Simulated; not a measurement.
## ZnSe (Stilleite, F-43m) under biaxial strain in the (001) plane

Wanted: the shifts of the zone-centre modes of ZnSe (Stilleite, F-43m) with strain.

Main program and level: unnamed code; DFT LDA, scalar-relativistic, plane waves, PAW; PAW set soft_1.

## (1) Starting point

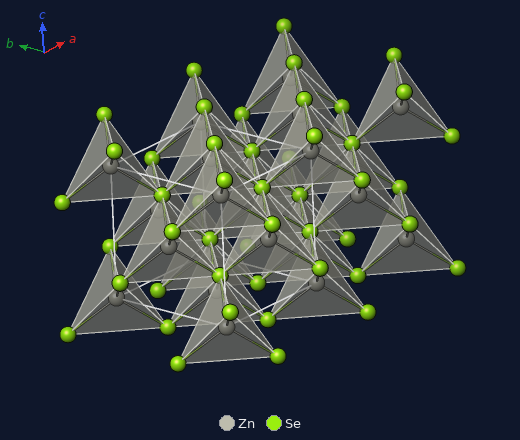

Start, viewed from a free direction; zinc light grey, selenium green. 2×1×1 cells are drawn. This picture shows the conventional cell, with its axes. Some periodic images of atoms are drawn too.

## (2) Relaxation

Harmonic phonons are second derivatives at a point where the forces vanish, and they are wanted at zero stress, so atoms and cell are relaxed first.

input.yaml reads:

```yaml
crystal:
  lattice:
    - [0.0, 2.8338, 2.8338]
    - [2.8338, 0.0, 2.8338]
    - [2.8338, 2.8338, 0.0]
  atoms:
    - { symbol: Zn, position: [0.0, 0.0, 0.0] }
    - { symbol: Se, position: [0.75, 0.75, 0.75] }
kpoints:
  mp_grid: { grid: [8, 8, 8] }
hamiltonian:
  xc: lda
  pseudopotentials: { kind: paw, paw: { folder: soft_1 }, xc_functional: pbe }
scf:
  occupations: { method: gaussian, width: 0.02 }
output:
  forces: true
  stress: true
  eigenvalues: true
relax:
  adjacent_minimum: "off"
  f_tol: 0.005
  max_steps: 80
  cell: { stress_tol: 0.05 }
```

The run is started by

```console
$ dft run input.yaml --threads 4 --pin off --max-ram 10240MiB --backend cpu --events-out ev --progress --plain --runs-dir out
```

Numbers of over 12 decimals in the logs are rounded to 6 here.

What it wrote:

```text
Engine: dft, aarch64-unknown-linux-gnu
Pseudopotentials: kind: paw
Pseudopotential: Zn, paw, valence charge 12, recommended cutoff 420 eV (normal), soft_1/Zn.paw
Pseudopotential: Se, paw, valence charge 16, recommended cutoff 420 eV (normal), soft_1/Se.paw
Functional definition: SPW92
  exchange = slater_x
  correlation = pw_c
Crystal: 2 atoms, lattice volume = 45.513 Å³
Basis set: ecut = 420 eV, 893 PW (Γ)
Bands: 18, of which v1, the nominal top of the filled ones, is band 14 counted from 1 (13 counted from 0)
Symmetry: 24 space group operations
Space group: F-43m (ITA 216), of the structure as read, at distance tolerance 3.6e-5 Å
k-points: 29 of 512 (time reversal used)
Non-local potential: Zn, projectors of the file, l = 0: 2, l = 1: 2, l = 2: 3, l = 3: 1
Non-local potential: Se, projectors of the file, l = 0: 2, l = 1: 2, l = 2: 3, l = 3: 1
PAW form: soft (Blöchl's): semilocal exchange-correlation on the pseudo side does not see the compensation charge
PAW frozen core: Zn, regenerated for the run's functional, and the local potential with it (the file was generated under x = pbe(κ = 0.804, μ = 0.219515), c = pbe(β = 0.066725))
PAW frozen core: Se, regenerated for the run's functional, and the local potential with it (the file was generated under x = pbe(κ = 0.804, μ = 0.219515), c = pbe(β = 0.066725))
PAW one-centre angular grid: Zn, 590 points (default); XC on 64 Gauss nodes
PAW one-centre angular grid: Se, 590 points (default); XC on 64 Gauss nodes
Initial density: superposition of atomic densities (chi_scale 0.1, normalization cell, long waves kept (reshape's long-wave potential 0.00 eV rms))
Initial wavefunctions: pseudopotential atomic-orbital guess
Functional: x = slater, c = lda
SCF iter   1: F=—  HF=-8631.193117 eV  |F-HF|=—  |Δ(HF+E_count)|=         —  Δρ=5.91e-2  dr2=1.02e0  ethr=3.10e-3  ⟨swp⟩=6.0  Hψ=2823  notcnv=0
preconditioner: auto → none  [insulator: Δε(μ)=0.970 eV  Ē_g=12.766 eV  σ=0.020 eV  W_gap=1.00  n_scr=14 (ndim 8)  ℏωp=23.4 eV  f_vac=0.060  D(μ)=0.00/eV (n_scr^D=0)  ε∞_Penn≈4.3]
SCF iter   2: F=—  HF=-8630.931880 eV  |F-HF|=—  |Δ(HF+E_count)|=   2.61e-1  Δρ=2.61e-2  dr2=1.99e-1  ethr=3.10e-3  ⟨swp⟩=3.0  Hψ=1208  notcnv=0
SCF iter   3: F=—  HF=-8630.841630 eV  |F-HF|=—  |Δ(HF+E_count)|=   9.03e-2  Δρ=1.14e-2  dr2=3.08e-2  ethr=7.10e-4  ⟨swp⟩=2.1  Hψ=1096  notcnv=0
SCF iter   4: F=—  HF=-8630.833768 eV  |F-HF|=—  |Δ(HF+E_count)|=   7.86e-3  Δρ=2.82e-3  dr2=2.01e-3  ethr=1.10e-4  ⟨swp⟩=2.1  Hψ=1107  notcnv=0
SCF iter   5: F=—  HF=-8630.833979 eV  |F-HF|=—  |Δ(HF+E_count)|=   2.11e-4  Δρ=1.07e-3  dr2=3.38e-4  ethr=7.16e-6  ⟨swp⟩=2.0  Hψ=899  notcnv=0
SCF iter   6: F=—  HF=-8630.834059 eV  |F-HF|=—  |Δ(HF+E_count)|=   7.99e-5  Δρ=5.72e-5  dr2=1.14e-6  ethr=1.21e-6  ⟨swp⟩=2.4  Hψ=928  notcnv=0
SCF iter   7: F=—  HF=-8630.834059 eV  |F-HF|=—  |Δ(HF+E_count)|=   2.06e-7  Δρ=1.94e-5  dr2=1.51e-7  ethr=3.57e-10  ⟨swp⟩=6.7  Hψ=2964  notcnv=0
SCF iter   8: F=-8630.834059 eV  HF=-8630.834059 eV  |F-HF|=6.50e-9  |Δ(HF+E_count)|=   5.63e-8  Δρ=6.50e-6  dr2=9.93e-9  ethr=3.57e-10  ⟨swp⟩=4.5  Hψ=1749  notcnv=0
SCF 1 converged in 8 iterations: F = -8630.834059 eV  dr2 = 9.93e-9
  greatest PAW one-centre occupation: 1.000 electrons in one spin orbital (limit 2), on the Se atom at site 1 (counted from 0), in its partial waves of l = 2
relax step   1: F+E_penalty+E_count = -8630.83405861 eV  Δ(F+E_penalty+E_count) = +0.000e0 eV  max|allowed force component| = 1.272e-16 eV/Å  Δτ_max = 0.0000 Å  P = -3.400 GPa  Ω = 45.513 Å³  (8 SCF iters, dr2 threshold 1.00e-7 eV, accepted)
Crystal: 2 atoms, lattice volume = 43.679 Å³
Basis set: ecut = 420 eV, 869 PW (Γ)
Initial density: handed on by an earlier stage of this run
Initial wavefunctions: those handed on with the density
iter 1 solved again at ethr=3.73e-6 eV; its pass at ethr=3.10e-3 eV (dr2=1.04e-3 eV) is discarded
SCF iter   1: F=—  HF=-8630.859866 eV  |F-HF|=—  |Δ(HF+E_count)|=         —  Δρ=1.41e-3  dr2=1.03e-3  ethr=3.73e-6  ⟨swp⟩=2.7  Hψ=3471  notcnv=0
preconditioner: auto → none  [insulator: Δε(μ)=1.195 eV  Ē_g=12.093 eV  σ=0.020 eV  W_gap=1.00  n_scr=14 (ndim 8)  ℏωp=23.8 eV  f_vac=0.088  D(μ)=0.00/eV (n_scr^D=0)  ε∞_Penn≈4.9]
SCF iter   2: F=—  HF=-8630.859547 eV  |F-HF|=—  |Δ(HF+E_count)|=   3.19e-4  Δρ=7.16e-4  dr2=1.56e-4  ethr=3.67e-6  ⟨swp⟩=2.9  Hψ=862  notcnv=0
SCF iter   3: F=—  HF=-8630.859529 eV  |F-HF|=—  |Δ(HF+E_count)|=   1.81e-5  Δρ=5.16e-4  dr2=7.28e-5  ethr=5.59e-7  ⟨swp⟩=2.0  Hψ=756  notcnv=0
SCF iter   4: F=—  HF=-8630.859497 eV  |F-HF|=—  |Δ(HF+E_count)|=   3.15e-5  Δρ=8.28e-5  dr2=1.45e-6  ethr=2.60e-7  ⟨swp⟩=2.0  Hψ=754  notcnv=0
SCF iter   5: F=-8630.859497 eV  HF=-8630.859497 eV  |F-HF|=8.75e-9  |Δ(HF+E_count)|=   4.70e-8  Δρ=1.05e-5  dr2=3.86e-8  ethr=7.14e-10  ⟨swp⟩=6.1  Hψ=2492  notcnv=0
SCF 2 converged in 5 iterations: F = -8630.859497 eV  dr2 = 3.86e-8
relax step   2: F+E_penalty+E_count = -8630.85949722 eV  Δ(F+E_penalty+E_count) = -2.544e-2 eV  max|allowed force component| = 4.452e-17 eV/Å  Δτ_max = 0.0000 Å  P = -0.866 GPa  Ω = 43.679 Å³  energy of the carried Pulay correction = +4.408e-4 eV  (5 SCF iters, dr2 threshold 2.00e-7 eV, accepted)
Crystal: 2 atoms, lattice volume = 43.085 Å³
iter 1 solved again at ethr=5.19e-7 eV; its pass at ethr=3.10e-3 eV (dr2=1.45e-4 eV) is discarded
SCF iter   1: F=—  HF=-8630.861142 eV  |F-HF|=—  |Δ(HF+E_count)|=         —  Δρ=4.84e-4  dr2=1.14e-4  ethr=5.19e-7  ⟨swp⟩=3.4  Hψ=3406  notcnv=0
preconditioner: auto → none  [insulator: Δε(μ)=1.252 eV  Ē_g=12.155 eV  σ=0.020 eV  W_gap=1.00  n_scr=14 (ndim 8)  ℏωp=24.0 eV  f_vac=0.088  D(μ)=0.00/eV (n_scr^D=0)  ε∞_Penn≈4.9]
SCF iter   2: F=—  HF=-8630.861107 eV  |F-HF|=—  |Δ(HF+E_count)|=   3.46e-5  Δρ=2.38e-4  dr2=1.81e-5  ethr=4.09e-7  ⟨swp⟩=1.5  Hψ=649  notcnv=0
SCF iter   3: F=—  HF=-8630.861105 eV  |F-HF|=—  |Δ(HF+E_count)|=   2.39e-6  Δρ=1.59e-4  dr2=6.42e-6  ethr=6.46e-8  ⟨swp⟩=2.0  Hψ=769  notcnv=0
SCF iter   4: F=-8630.861102 eV  HF=-8630.861102 eV  |F-HF|=4.75e-8  |Δ(HF+E_count)|=   2.82e-6  Δρ=2.65e-5  dr2=1.59e-7  ethr=7.14e-10  ⟨swp⟩=4.3  Hψ=2694  notcnv=0
SCF 3 converged in 4 iterations: F = -8630.861102 eV  dr2 = 1.59e-7
relax step   3: F+E_penalty+E_count = -8630.86110187 eV  Δ(F+E_penalty+E_count) = -1.605e-3 eV  max|allowed force component| = 2.978e-17 eV/Å  Δτ_max = 0.0000 Å  P = +0.091 GPa  Ω = 43.085 Å³  energy of the carried Pulay correction = +5.874e-4 eV  (4 SCF iters, dr2 threshold 2.00e-7 eV, accepted)
[...]
relax step   4: F+E_penalty+E_count = -8630.86110361 eV  Δ(F+E_penalty+E_count) = -1.738e-6 eV  max|allowed force component| = 3.730e-17 eV/Å  Δτ_max = 0.0000 Å  P = -0.002 GPa  Ω = 43.141 Å³  energy of the carried Pulay correction = +5.735e-4 eV  (4 SCF iters, dr2 threshold 2.07e-8 eV, accepted)
Initial wavefunctions: pseudopotential atomic-orbital guess (no wavefunctions were taken with the density)
iter 1 solved again at ethr=1.11e-7 eV; its pass at ethr=3.10e-3 eV (dr2=3.11e-5 eV) is discarded
SCF iter   1: F=—  HF=-8630.860506 eV  |F-HF|=—  |Δ(HF+E_count)|=         —  Δρ=9.13e-5  dr2=1.14e-6  ethr=1.11e-7  ⟨swp⟩=3.4  Hψ=4457  notcnv=0
preconditioner: auto → none  [insulator: Δε(μ)=1.247 eV  Ē_g=12.143 eV  σ=0.020 eV  W_gap=1.00  n_scr=14 (ndim 8)  ℏωp=24.0 eV  f_vac=0.093  D(μ)=0.00/eV (n_scr^D=0)  ε∞_Penn≈4.9]
SCF iter   2: F=—  HF=-8630.860506 eV  |F-HF|=—  |Δ(HF+E_count)|=   5.16e-7  Δρ=1.08e-4  dr2=2.16e-6  ethr=4.08e-9  ⟨swp⟩=2.0  Hψ=913  notcnv=0
SCF iter   3: F=—  HF=-8630.860506 eV  |F-HF|=—  |Δ(HF+E_count)|=   7.07e-7  Δρ=8.26e-5  dr2=1.73e-6  ethr=4.08e-9  ⟨swp⟩=2.0  Hψ=756  notcnv=0
SCF iter   4: F=—  HF=-8630.860505 eV  |F-HF|=—  |Δ(HF+E_count)|=   8.98e-7  Δρ=5.17e-6  dr2=5.97e-9  ethr=4.08e-9  ⟨swp⟩=2.0  Hψ=754  notcnv=0
SCF iter   5: F=—  HF=-8630.860505 eV  |F-HF|=—  |Δ(HF+E_count)|=  9.48e-10  Δρ=1.27e-6  dr2=3.00e-10  ethr=2.13e-11  ⟨swp⟩=2.1  Hψ=777  notcnv=0
SCF iter   6: F=-8630.860505 eV  HF=-8630.860505 eV  |F-HF|=1.82e-12  |Δ(HF+E_count)|=  4.00e-11  Δρ=1.35e-7  dr2=3.17e-12  ethr=1.00e-12  ⟨swp⟩=4.7  Hψ=2725  notcnv=0
SCF 5 converged in 6 iterations: F = -8630.860505 eV  dr2 = 3.17e-12
relax step   5: F+E_penalty+E_count = -8630.86050545 eV  Δ(F+E_penalty+E_count) = +5.982e-4 eV  max|allowed force component| = 4.799e-17 eV/Å  Δτ_max = 0.0000 Å  P = -0.001 GPa  Ω = 43.141 Å³  stress off target by 1.32e-3 GPa  SCF on the basis re-selected at this cell (its energy is not comparable with the rows above)  (6 SCF iters)
basis re-selected at this cell: Δ(F+E_penalty+E_count) = +5.982e-4 eV, ΔP = +0.000 GPa vs the last step (what re-selecting the basis moved, of the pressure what is left beyond the Pulay correction that the steps carried, after the strain that the cell walked since its last selection, with what the two solves' SCF thresholds leave and, on support functions, any second-order correction that the steps lacked; it is no m [...]
SCF converged after 6 iterations
Free energy (F): -8630.860505 eV
Harris-Foulkes:  -8630.860505 eV  (|F-HF|=1.82e-12)
Internal energy: -8630.860505 eV  (E = F + TS)
E sigma→0 (E₀):  -8630.860505 eV
Fermi energy:    7.581289 eV
--- Per-component energies (eV) ---
  E_band       = -384.550066
  E_kinetic    = 260.690699
  E_local      = -4768.654483  (includes V_loc(G=0)·N_el)
  E_nonlocal   = 471.746360
  E_hartree    = 2205.772135
  E_xc         = -163.143351
  E_vxc        = -143.022940  (∫ρ·V_xc dr)
  E_paw        = -3871.107932  (= ΣΔE_a)
  E_vpaw       = -616.853433  (= ΣTr[D̂ρ^β])
  E_aug_tail   = -0.000619  (compensation charges beyond the density's cutoff)
  E_ewald      = -2769.937818
  E_core_change = 3.774503  (= ΣΔE_core)
  E_smearing   = -0.000000  (= −TS)
  E_closure    = -0.000000  (closes the sum)
  Σ components = -8630.860505   (vs F -8630.860505, Δ=0.00e0)
--- Forces (eV/Å), atoms counted from 1 ---
  atom   1  Zn    -0.00000000     0.00000000     0.00000000
  atom   2  Se     0.00000000     0.00000000    -0.00000000
  max |Σ_I F_I| component: 8.90e-17 eV/Å
--- Stress (GPa, compression-positive) ---
       -0.001325       0.000000       0.000000
        0.000000      -0.001325       0.000000
        0.000000       0.000000      -0.001325
  P = ⅓ Tr σ = -0.0013 GPa (-0.013 kbar)
--- Band table (eV; the first three rows and the last of 29) ---
  k-point 0: bands = [... 10 lower, 0.5018, 6.9580, 6.9580, 6.9580, 8.2043, 12.6540, 12.6540, 12.6540]
  k-point 1: bands = [... 10 lower, 0.5000, 5.5432, 6.7882, 6.7882, 9.2300, 12.6069, 12.9272, 12.9272]
  k-point 2: bands = [... 10 lower, 0.5015, 3.7030, 6.4295, 6.4295, 9.6493, 13.3241, 13.3241, 13.5120]
  k-point 28: bands = [... 10 lower, 0.8476, 1.9407, 3.9332, 4.0000, 12.3062, 12.6439, 13.8860, 14.5191]
--- Relaxed structure (4 steps of the walk, 4 accepted, 1 SCFs on fresh bases) ---
  F+E_penalty+E_count = -8630.86050545 eV   max|allowed force component| = 4.799e-17 eV/Å   (the final SCF, on the basis selected at the relaxed cell)
  cell:  # Å, volume = 43.1406 Å³
    - [0, 2.783675, 2.783675]
    - [2.783675, 0, 2.783675]
    - [2.783675, 2.783675, 0]
  atoms:
    - { symbol: Zn, position: [0, 0, 0] }
    - { symbol: Se, position: [0.75, 0.75, 0.75] }
```

Wall time 3.3 s (4 threads of Arm Neoverse V2, shared host); peak memory 0.35 GiB.

The steps of the relaxation:

```
step  energy less that of the first step (eV)  largest force component (eV/Å)  pressure (GPa)  volume (Å³)
   1                                   0.0000                          0.0000           -3.40        45.51
   2                                  -0.0254                          0.0000           -0.87        43.68
   3                                  -0.0270                          0.0000            0.09        43.08
   4                                  -0.0270                          0.0000            0.00        43.14
  5*                                  -0.0264                          0.0000            0.00        43.14
```

Relaxation steps marked * repeat the geometry before them on a plane-wave basis chosen anew for their cell, so energy and pressure can jump there.

Forces are held to the 24 operations that the run works with; a distortion that breaks them can't arise in this run.

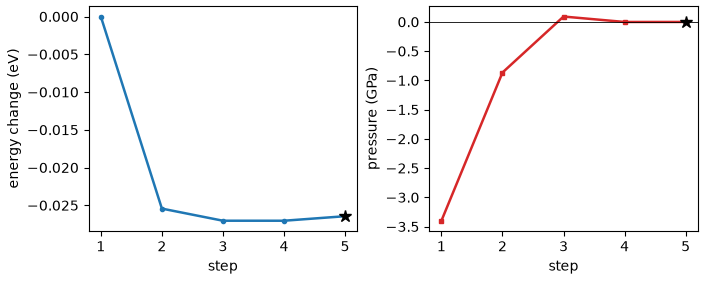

Energy and pressure along the relaxation. Stars mark steps on a basis chosen anew.

```csv
"conventional cell, symmetrised",before,after,change
a (Å),5.668,5.567,-1.8 %
b (Å),5.668,5.567,-1.8 %
c (Å),5.668,5.567,-1.8 %
volume (Å³/atom),22.76,21.57,-5.2 %
```

The relaxed structure:

```cif
data_structure
_symmetry_space_group_name_H-M 'P 1'
_symmetry_Int_Tables_number 1
_cell_length_a 3.9367
_cell_length_b 3.9367
_cell_length_c 3.9367
_cell_angle_alpha 60.000
_cell_angle_beta 60.000
_cell_angle_gamma 60.000
_cell_volume 43.14
loop_
_atom_site_label
_atom_site_type_symbol
_atom_site_fract_x
_atom_site_fract_y
_atom_site_fract_z
_atom_site_occupancy
Zn1 Zn 0.00000 0.00000 0.00000 1
Se2 Se 0.75000 0.75000 0.75000 1
```

This step gave:

* pressure: -0.001325 GPa
* gap on the k-mesh: 1.246 eV
* volume per atom: 21.57 Å³

In this step the volume went from 22.76 to 21.57 Å³/atom.

## (3) Tight relaxation

A first tight relaxation and response on 8×8×8 k points, not shown, drew a warning on the mesh, so the tight relaxation is repeated on 12×12×12 points.

input.yaml, the sections that differ from step 2:

```yaml
crystal:
  lattice:
    - [0.0, 2.7836754256, 2.7836754256]
    - [2.7836754256, 0.0, 2.7836754256]
    - [2.7836754256, 2.7836754256, 0.0]
  atoms:
    - { symbol: Zn, position: [0.0, 0.0, 0.0] }
    - { symbol: Se, position: [0.75, 0.75, 0.75] }
kpoints:
  mp_grid: { grid: [12, 12, 12] }
scf:
  occupations: { method: fixed }
relax:
  adjacent_minimum: "off"
  f_tol: 0.001
  max_steps: 60
  cell: { stress_tol: 0.01 }
# hamiltonian, output: as in step 2
```

What it wrote:

```text
[...]
Crystal: 2 atoms, lattice volume = 43.141 Å³
Basis set: ecut = 420 eV, 869 PW (Γ)
Bands: 18, of which v1, the nominal top of the filled ones, is band 14 counted from 1 (13 counted from 0)
Symmetry: 24 space group operations
[...]
k-points: 72 of 1728 (time reversal used)
[...]
k-point 71: bands = [... 10 lower, 0.8476, 1.9404, 3.9327, 3.9994, 12.3058, 12.6434, 13.8858, 14.5188]
--- Relaxed structure (1 steps of the walk, 1 accepted, 1 SCFs on fresh bases) ---
[...]
cell:  # Å, volume = 43.1406 Å³
    - [0.0, 2.7836754256, 2.7836754256]
    - [2.7836754256, 0.0, 2.7836754256]
    - [2.7836754256, 2.7836754256, 0.0]
  atoms:
    - { symbol: Zn, position: [0.0, 0.0, 0.0] }
    - { symbol: Se, position: [0.750000, 0.750000, 0.750000] }
[key lines of the parts left out:]
SCF converged after 6 iterations
Free energy (F): -8630.861497 eV
Fermi energy:    6.957139 eV
P = ⅓ Tr σ = -0.0024 GPa (-0.024 kbar)
```

The job ended after 3.2 s (4 threads; peak memory 0.39 GiB).

Little changed from the start: no atom moved by 0.005 Å and no cell edge by 0.1 %.

This step gave:

```
pressure          : -0.002380 GPa
gap on the k-mesh : 1.247 eV
```

The forces vanish by symmetry and the pressure is -0.002 GPa, within the tolerances set. The cell now holds 21.57 Å³/atom.

(Part 1 of 3 ends here.)

[Logs are printed without paths, hosts, clocks, repeated set-up lines and the standing remarks that a program may print on its own settings, such as how far it seeks lower states.]

[Hosts, paths, dates, database ids (printed as entryN), source tags and the programs' standing remarks are cut or masked in the printed files.]
